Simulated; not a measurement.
# Collinear magnetic orders of LaMgNi4

A self-consistent run ends on one state, which hangs on the start. Several orders of LaMgNi4 are therefore started and their energies compared.

Method: PBEsol; plane-wave spin-polarised DFT, collinear, default PAW files, self-consistent single point.

## Step 1: Starting point

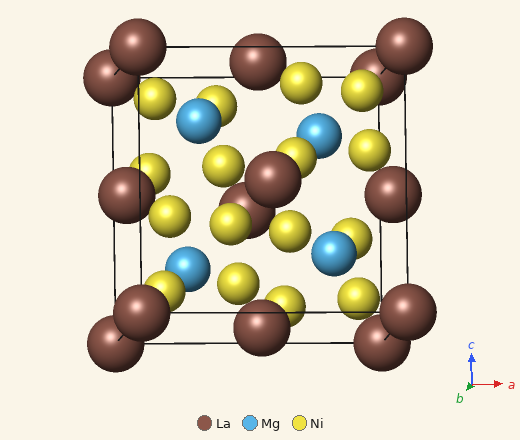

Start, viewed slightly off an axis; lanthanum brown, magnesium blue, nickel yellow. This picture shows the conventional cell, with its axes. Some periodic images of atoms are drawn too.

## Step 2: Run 1 (ferro ++++)

The density is converged from the given moments; the state reached depends on that start.

All moments start parallel, the simplest order.

File input.yaml:

```yaml
crystal:
  lattice:
    - [0.0, 3.5366854507, 3.5366854507]
    - [3.5366854507, 0.0, 3.5366854507]
    - [3.5366854507, 3.5366854507, 0.0]
  atoms:
    - { symbol: La, position: [0.0, 0.0, 0.0] }
    - { symbol: Mg, position: [0.25, 0.25, 0.25] }
    - { symbol: Ni, position: [0.62321954, 0.62321954, 0.62321954], spin: 1.0 }
    - { symbol: Ni, position: [0.62321954, 0.62321954, 0.13034139], spin: 1.0 }
    - { symbol: Ni, position: [0.13034139, 0.62321954, 0.62321954], spin: 1.0 }
    - { symbol: Ni, position: [0.62321954, 0.13034139, 0.62321954], spin: 1.0 }
magnetization:
  spin_polarized: true
kpoints:
  mp_grid: { grid: [8, 8, 8] }
hamiltonian:
  xc: pbesol
scf:
  occupations: { method: fermi_dirac, width: 0.1 }
  lower_state_search: "off"
checkpoint:
  write: ground.run
  compress: false
  write_wavefunctions: false
  write_every: 100000
```

Started as:

```bash
dft run input.yaml --threads 4 --pin off --max-ram 8192MiB --backend cpu --events-out ev --progress --plain --runs-dir out
```

Numbers of over 12 decimals in the logs are rounded to 6 here.

What it wrote:

```text
Engine: dft, aarch64-unknown-linux-gnu
Pseudopotentials: kind: paw
Pseudopotential: La, paw, valence charge 11, recommended cutoff 420 eV (normal), La.paw
Pseudopotential: Mg, paw, valence charge 10, recommended cutoff 420 eV (normal), Mg.paw
Pseudopotential: Ni, paw, valence charge 18, recommended cutoff 420 eV (normal), Ni.paw
Functional definition: PBEsol
  exchange = pbesol_x
  correlation = pbesol_c
Crystal: 6 atoms, lattice volume = 88.475 Å³
Basis set: ecut = 420 eV, 1759 PW (Γ)
Bands: 59, of which v1, the nominal top of the filled ones, is band 47 counted from 1 (46 counted from 0)
Symmetry: 24 space group operations
Space group: F-43m (ITA 216), of the structure as read, at distance tolerance 4.5e-5 Å
Magnetic group: BNS 216.74 (UNI 1576), of the structure as read, at distance tolerance 4.5e-5 Å
k-points: 29 of 512 (time reversal used)
Non-local potential: La, projectors of the file, l = 0: 3, l = 1: 2, l = 2: 2, l = 3: 3
Non-local potential: Mg, projectors of the file, l = 0: 3, l = 1: 2, l = 2: 1
Non-local potential: Ni, projectors of the file, l = 0: 3, l = 1: 2, l = 2: 3, l = 3: 1
PAW form: soft (Blöchl's): semilocal exchange-correlation on the pseudo side does not see the compensation charge
PAW frozen core: La, regenerated for the run's functional, and the local potential with it (the file was generated under x = pbe(κ = 0.804, μ = 0.219515), c = pbe(β = 0.066725))
PAW frozen core: Mg, regenerated for the run's functional, and the local potential with it (the file was generated under x = pbe(κ = 0.804, μ = 0.219515), c = pbe(β = 0.066725))
PAW frozen core: Ni, regenerated for the run's functional, and the local potential with it (the file was generated under x = pbe(κ = 0.804, μ = 0.219515), c = pbe(β = 0.066725))
PAW one-centre angular grid: La, 590 points (default); XC on 64 Gauss nodes
PAW one-centre angular grid: Mg, 110 points (default); XC on 64 Gauss nodes
PAW one-centre angular grid: Ni, 590 points (default); XC on 64 Gauss nodes
Initial density: superposition of atomic densities (chi_scale 0.1, normalization cell, long waves kept (reshape's long-wave potential 0.00 eV rms))
Starting moments: Σ|m| = 4 μB on 4 of 6 sites
Initial wavefunctions: pseudopotential atomic-orbital guess
Functional: x = pbesol(κ = 0.804, μ = 0.123457), c = pbesol(β = 0.046)
iter 1 solved again at ethr=2.20e-3 eV; its pass at ethr=3.10e-3 eV (dr2=2.05e0 eV) is discarded
SCF iter   1: F=—  HF=-31295.398582 eV  |F-HF|=—  |Δ(HF+E_count)|=         —  Δρ=6.50e-2 (↑6.50e-2 ↓4.42e-2)  dr2=2.06e0  dr2_m=2.06e0  M=1.294 μB ∫|m|=1.948 μB  β_m=0.30  ethr=2.20e-3  ⟨swp⟩=1.0  Hψ=14097  notcnv=0
preconditioner: auto → Kerker (q_TF=auto, 2.751 Å⁻¹)  [metal: Δε(μ)=0.018 eV  Ē_g=6.256 eV  σ=0.100 eV  W_gap=0.04  n_scr=26 (ndim 8)  ℏωp=28.2 eV  f_vac=0.000  D(μ)=4.43/eV (n_scr^D=50)]
spin=Collinear: Kerker preconditioning applied to the charge; magnetization (m = ρ↑ − ρ↓) channel mixes plain (no charge-response kernel on spin).
SCF iter   2: F=—  HF=-31295.375943 eV  |F-HF|=—  |Δ(HF+E_count)|=   2.26e-2  Δρ=6.10e-2 (↑3.23e-2 ↓6.10e-2)  dr2=2.28e0  dr2_m=1.61e0  M=0.996 μB ∫|m|=1.589 μB  β_m=0.30  ethr=2.20e-3  ⟨swp⟩=2.3  Hψ=5449  notcnv=0  defer=1
SCF iter   3: F=—  HF=-31295.354765 eV  |F-HF|=—  |Δ(HF+E_count)|=   2.12e-2  Δρ=3.56e-2 (↑3.44e-2 ↓3.56e-2)  dr2=1.10e0  dr2_m=8.86e-1  M=0.958 μB ∫|m|=1.523 μB  β_m=0.30  ethr=2.20e-3  ⟨swp⟩=2.1  Hψ=4479  notcnv=0  defer=60
SCF iter   4: F=—  HF=-31294.899246 eV  |F-HF|=—  |Δ(HF+E_count)|=   4.56e-1  Δρ=3.12e-2 (↑3.12e-2 ↓2.19e-2)  dr2=9.11e-2  dr2_m=5.20e-1  M=0.912 μB ∫|m|=1.432 μB  β_m=0.30  ethr=1.18e-3  ⟨swp⟩=3.1  Hψ=6188  notcnv=0  defer=61
SCF iter   5: F=—  HF=-31294.967165 eV  |F-HF|=—  |Δ(HF+E_count)|=   6.79e-2  Δρ=2.21e-2 (↑2.21e-2 ↓2.03e-2)  dr2=2.23e-2  dr2_m=3.51e-1  M=0.828 μB ∫|m|=1.312 μB  β_m=0.30  ethr=9.80e-5  ⟨swp⟩=2.0  Hψ=6835  notcnv=0  defer=64
SCF iter   6: F=—  HF=-31295.024047 eV  |F-HF|=—  |Δ(HF+E_count)|=   5.69e-2  Δρ=2.09e-2 (↑2.09e-2 ↓1.23e-2)  dr2=6.80e-2  dr2_m=2.22e-1  M=0.779 μB ∫|m|=1.235 μB  β_m=0.30  ethr=2.39e-5  ⟨swp⟩=2.0  Hψ=6523  notcnv=0  defer=64
SCF iter   7: F=—  HF=-31295.032750 eV  |F-HF|=—  |Δ(HF+E_count)|=   8.70e-3  Δρ=1.54e-2 (↑1.54e-2 ↓1.32e-2)  dr2=6.30e-3  dr2_m=1.66e-1  M=0.707 μB ∫|m|=1.127 μB  β_m=0.30  ethr=2.39e-5  ⟨swp⟩=2.1  Hψ=4753  notcnv=0  defer=64
SCF iter   8: F=—  HF=-31295.040682 eV  |F-HF|=—  |Δ(HF+E_count)|=   7.93e-3  Δρ=1.38e-2 (↑1.12e-2 ↓1.38e-2)  dr2=4.17e-3  dr2_m=1.26e-1  M=0.643 μB ∫|m|=1.029 μB  β_m=0.30  ethr=6.78e-6  ⟨swp⟩=2.1  Hψ=5190  notcnv=0  defer=64
SCF iter   9: F=—  HF=-31295.049863 eV  |F-HF|=—  |Δ(HF+E_count)|=   9.18e-3  Δρ=1.19e-2 (↑9.70e-3 ↓1.19e-2)  dr2=3.49e-3  dr2_m=9.49e-2  M=0.589 μB ∫|m|=0.946 μB  β_m=0.30  ethr=4.48e-6  ⟨swp⟩=2.0  Hψ=4399  notcnv=0  defer=64
[...]
spin-set hold released at iteration 9 (site moments contracting): the magnetisation degrees of freedom join the quasi-Newton model from the next iteration; the mixer history was flushed
[...]
SCF iter  11: F=—  HF=-31295.078952 eV  |F-HF|=—  |Δ(HF+E_count)|=   2.33e-2  Δρ=1.18e-2 (↑1.10e-3 ↓1.18e-2)  dr2=9.15e-2  dr2_m=2.65e-2  M=0.361 μB ∫|m|=0.588 μB  β_m=0.53  ethr=1.92e-7  ⟨swp⟩=3.3  Hψ=8990  notcnv=0  defer=64
SCF iter  12: F=—  HF=-31295.076830 eV  |F-HF|=—  |Δ(HF+E_count)|=   2.12e-3  Δρ=4.05e-3 (↑4.05e-3 ↓8.39e-4)  dr2=6.97e-3  dr2_m=4.61e-3  M=0.192 μB ∫|m|=0.325 μB  β_m=0.82  ethr=1.92e-7  ⟨swp⟩=3.0  Hψ=8689  notcnv=0  defer=64
SCF iter  13: F=—  HF=-31295.079517 eV  |F-HF|=—  |Δ(HF+E_count)|=   2.69e-3  Δρ=2.72e-3 (↑2.72e-3 ↓1.06e-3)  dr2=8.77e-3  dr2_m=6.50e-4  M=0.079 μB ∫|m|=0.136 μB  β_m=0.91  ethr=1.92e-7  ⟨swp⟩=2.0  Hψ=6448  notcnv=0  defer=64
SCF iter  14: F=—  HF=-31295.079219 eV  |F-HF|=—  |Δ(HF+E_count)|=   2.98e-4  Δρ=3.01e-4 (↑1.42e-4 ↓3.01e-4)  dr2=1.05e-4  dr2_m=9.65e-6  M=0.010 μB ∫|m|=0.017 μB  β_m=0.96  ethr=1.92e-7  ⟨swp⟩=2.3  Hψ=6197  notcnv=0  defer=64
SCF iter  15: F=—  HF=-31295.079233 eV  |F-HF|=—  |Δ(HF+E_count)|=   1.45e-5  Δρ=2.87e-4 (↑1.40e-4 ↓2.87e-4)  dr2=1.10e-4  dr2_m=5.48e-6  M=0.007 μB ∫|m|=0.012 μB  β_m=0.98  ethr=1.12e-7  ⟨swp⟩=1.0  Hψ=3408  notcnv=0  defer=64
SCF iter  16: F=—  HF=-31295.079228 eV  |F-HF|=—  |Δ(HF+E_count)|=   5.60e-6  Δρ=2.49e-5 (↑2.49e-5 ↓1.98e-5)  dr2=1.20e-6  dr2_m=3.00e-8  M=0.000 μB ∫|m|=0.001 μB  β_m=0.99  ethr=1.12e-7  ⟨swp⟩=1.5  Hψ=3961  notcnv=0  defer=64
SCF iter  17: F=—  HF=-31295.079235 eV  |F-HF|=—  |Δ(HF+E_count)|=   7.70e-6  Δρ=8.19e-6 (↑4.92e-6 ↓8.19e-6)  dr2=1.07e-7  dr2_m=3.89e-9  M=-0.000 μB ∫|m|=0.000 μB  β_m=0.92  ethr=1.29e-9  ⟨swp⟩=2.0  Hψ=4753  notcnv=0  defer=64
iter 18 did not close the SCF: its close was put off for a magnetic moment that had not settled (scf_convergence_deferred on its scf_iter line)
SCF iter  18: F=-31295.079235 eV  HF=-31295.079235 eV  |F-HF|=7.93e-10  |Δ(HF+E_count)|=   1.43e-8  Δρ=9.16e-7 (↑6.42e-7 ↓9.16e-7)  dr2=1.15e-9  dr2_m=3.58e-10  M=-0.000 μB ∫|m|=0.000 μB  β_m=0.96  ethr=1.08e-10  ⟨swp⟩=2.7  Hψ=6838  notcnv=0
SCF iter  19: F=-31295.079235 eV  HF=-31295.079235 eV  |F-HF|=2.73e-10  |Δ(HF+E_count)|=  1.02e-10  Δρ=3.01e-7 (↑3.01e-7 ↓2.20e-7)  dr2=3.26e-10  dr2_m=2.95e-12  M=0.000 μB ∫|m|=0.000 μB  ethr=1.24e-12  ⟨swp⟩=2.0  Hψ=9488  notcnv=0
WARN: the starting moments were not kept: the SCF closed with an absolute magnetisation of 5.8e-6 μB, where they sum to 4 μB in size (4 sites). That is at most 0.1 of that sum. Measured as dr2_m measures the in/out step, that magnetisation stands 1.6e-11 eV from none, at or under the dr2_threshold of 1.0e-7 eV: it is no larger than a step whose dr2_m would equal this threshold. The system may hold no moment; this SCF [...]
SCF 1 converged in 19 iterations: F = -31295.079235 eV  dr2 = 3.26e-10
  greatest PAW one-centre occupation: 1.001 electrons in one spin orbital (limit 2), on the Ni atom at site 3 (counted from 0), in its partial waves of l = 1
SCF converged after 19 iterations
Magnetization: 0.0000 μB (46.5000 up, 46.5000 down)
Absolute magnetization: 0.0000 μB (∫|ρ↑−ρ↓|, with the PAW one-centre terms)
Spin contamination: 0.0000 ħ² per cell (⟨S²⟩ above its minimum at these occupations)
Per-site moments (μB) at R_I (Å): [(-2.3186157504723205e-7, 1.211240), (-1.0342096925038878e-8, 1.208108), (1.105173044219429e-6, 1.016892), (1.10517304435897e-6, 1.016892), (1.1051730444097296e-6, 1.016892), (1.105173044616601e-6, 1.016892)]
Free energy (F): -31295.079235 eV
Harris-Foulkes:  -31295.079235 eV  (|F-HF|=2.73e-10)
Internal energy: -31294.910618 eV  (E = F + TS)
E sigma→0 (E₀):  -31294.994927 eV
Entropy (-TS):   -0.168618 eV (-28.103 meV/atom)
Fermi energy:    14.802732 eV
--- Per-component energies (eV) ---
  E_band       = -1602.167977
  E_kinetic    = 1409.789113
  E_local      = -18705.416583  (includes V_loc(G=0)·N_el)
  E_nonlocal   = 2744.754084
  E_hartree    = 7885.658722
  E_xc         = -507.043585
  E_vxc        = -624.542270  (∫ρ·V_xc dr)
  E_paw        = -11996.351686  (= ΣΔE_a)
  E_vpaw       = -2198.073409  (= ΣTr[D̂ρ^β])
  E_aug_tail   = 0.001899  (compensation charges beyond the density's cutoff)
  E_ewald      = -12127.320108
  E_core_change = 1.017527  (= ΣΔE_core)
  E_smearing   = -0.168618  (= −TS)
  E_closure    = 0.000000  (closes the sum)
  Σ components = -31295.079235   (vs F -31295.079235, Δ=0.00e0)
```

The job ended after 14 s (4 threads of Arm Neoverse V2, shared host; peak memory 0.53 GiB).

The site moment vanishes on all atoms.

The run ends non-magnetic by the rule used here (no moment over 0.15 μB; the largest is 0.000).

## Step 3: Start 2: antiferro ++−−

Opposed moments come next; the k mesh has the same density, so that energies compare.

input.yaml, the sections that differ from step 2:

```yaml
crystal:
  lattice:
    - [0.0, 3.5366854507, 3.5366854507]
    - [3.5366854507, 0.0, 3.5366854507]
    - [3.5366854507, 3.5366854507, 0.0]
  atoms:
    - { symbol: La, position: [0.0, 0.0, 0.0] }
    - { symbol: Mg, position: [0.25, 0.25, 0.25] }
    - { symbol: Ni, position: [0.62321954, 0.62321954, 0.62321954], spin: 1.0 }
    - { symbol: Ni, position: [0.62321954, 0.62321954, 0.13034139], spin: 1.0 }
    - { symbol: Ni, position: [0.13034139, 0.62321954, 0.62321954], spin: -1.0 }
    - { symbol: Ni, position: [0.62321954, 0.13034139, 0.62321954], spin: -1.0 }
# magnetization, kpoints, hamiltonian, scf, checkpoint: as in step 2
```

What it wrote:

```text
[...]
Crystal: 6 atoms, lattice volume = 88.475 Å³
Basis set: ecut = 420 eV, 1759 PW (Γ)
Bands: 59, of which v1, the nominal top of the filled ones, is band 47 counted from 1 (46 counted from 0)
Symmetry: 4 space group operations
[...]
k-points: 95 of 512 (time reversal used)
[...]
Starting moments: Σ|m| = 4 μB on 4 of 6 sites
Starting magnetic order: altermagnet, d-wave, planar spin-momentum locking; spin-degenerate planes through Γ normal to [1 -1 -1], [1 -1 1] of the run's lattice
[...]
SCF iter  19: F=-31295.079235 eV  HF=-31295.079235 eV  |F-HF|=5.45e-9  |Δ(HF+E_count)|=   2.91e-9  Δρ=1.37e-6 (↑1.37e-6 ↓1.35e-6)  dr2=5.29e-9  dr2_m=7.98e-11  M=0.000 μB ∫|m|=0.000 μB  ethr=8.89e-11  ⟨swp⟩=1.0  Hψ=22979  notcnv=0
[...]
SCF 1 converged in 19 iterations: F = -31295.079235 eV  dr2 = 5.29e-9
[...]
SCF converged after 19 iterations
Magnetization: 0.0000 μB (46.5000 up, 46.5000 down)
Absolute magnetization: 0.0000 μB (∫|ρ↑−ρ↓|, with the PAW one-centre terms)
[...]
Per-site moments (μB) at R_I (Å): [(-2.0931123927235548e-7, 1.211240), (-6.896627915737471e-8, 1.208108), (1.3290421508181876e-6, 1.016892), (1.3290421507333466e-6, 1.016892), (2.8055051701137787e-8, 1.016892), (2.805505177211141e-8, 1.016892)]
Free energy (F): -31295.079235 eV
[...]
Internal energy: -31294.910618 eV  (E = F + TS)
E sigma→0 (E₀):  -31294.994927 eV
Entropy (-TS):   -0.168618 eV (-28.103 meV/atom)
Fermi energy:    14.802727 eV
[...]
```

Wall time 44 s (4 threads); peak memory 0.92 GiB.

The site moment vanishes on all atoms.

The run ends non-magnetic by the rule used here (no moment over 0.15 μB; the largest is 0.000).

## Step 4: Outcome

```yaml
lowest_state_found: non-magnetic
starts_that_kept_a_moment: 0 of 2
```

**Reading.** None of the 2 starts keeps a moment, so these runs find no magnetism at this level; orders in larger cells may still exist. The runs' energies spread over under 0.001 meV an atom.

Caveats: Only free energies at a smearing of 0.1 eV are compared; with states at the Fermi level the differences shift at zero width. Only 1 distinct end states were reached, which is no proof of the ground state: further patterns and wavevectors are not in the ranking. The cell is a computed entry of a database, at its computed volume; whether it is the phase that this substance takes at low temperature was not checked, so the results belong to this structure alone. The program's own search for lower states was off in the run that this rests on.

[Logs and program files are shortened in this print: banners, set-up blocks, solver, clock and traceback lines can be left out without a mark of their own.]

[Logs are printed without paths, hosts, clocks, repeated set-up lines and the standing remarks that a program may print on its own settings, such as how far it seeks lower states.]

[Hosts, paths, dates, database ids (printed as entryN), source tags and the programs' standing remarks are cut or masked in the printed files.]

[Where a cell is said to come from a database of computed structures, the database is the Materials Project.]
